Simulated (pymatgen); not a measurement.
# Co₂NiSe₄ seen with X-rays and with neutrons

Co₂NiSe₄, monoclinic, space group C2/m (No. 12), a = 12.226 Å, b = 3.544 Å, c = 6.118 Å and β = 119.2° (computed by DFT). Both patterns were computed from this one structure by kinematic theory, for Cu Kα radiation (1.5418 Å) and neutrons of 1.225 Å (nuclear scattering alone). The axis Q = 4π sin θ/λ doesn’t depend on the wavelength, so lines of the same planes stand at the same place.

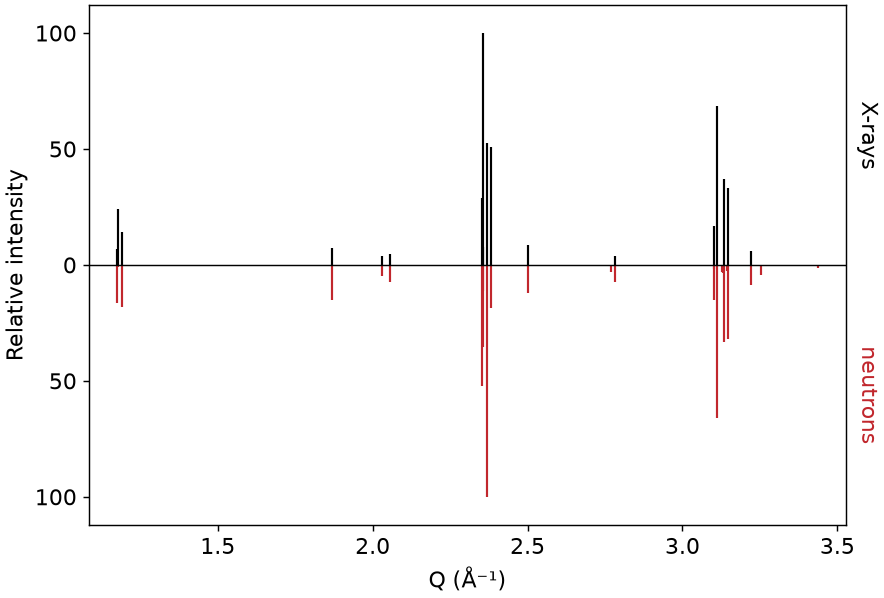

In the range that both cover, (111) (d = 2.667 Å) is the strongest line with X-rays and (311̄) (d = 2.651 Å) with neutrons. (311̄) goes from 53 % with X-rays to 100 % with neutrons. (111) goes from 100 % with X-rays to 36 % with neutrons. X-rays scatter from electrons, so Se with 34 of them outweighs Co with 27, and the atoms' scattering falls off towards high Q. Neutrons scatter from nuclei, without such a fall-off, and with scattering lengths that have nothing to do with the number of electrons: 8.0 fm for Se, 10.3 fm for Ni and 2.5 fm for Co. Both patterns are scaled to their strongest line in the range shown, and some weak lines are left out. The structure is taken as given: this run doesn't tell whether it is the form that the compound takes at room conditions.

Run times and hardware (pymatgen, Co2NiSe4), all on 1 thread of Arm Neoverse V1, shared host:

| run | wall time |
| --- | --- |
| X-ray powder pattern | 1.3 s |
| neutron powder pattern | 1.3 s |
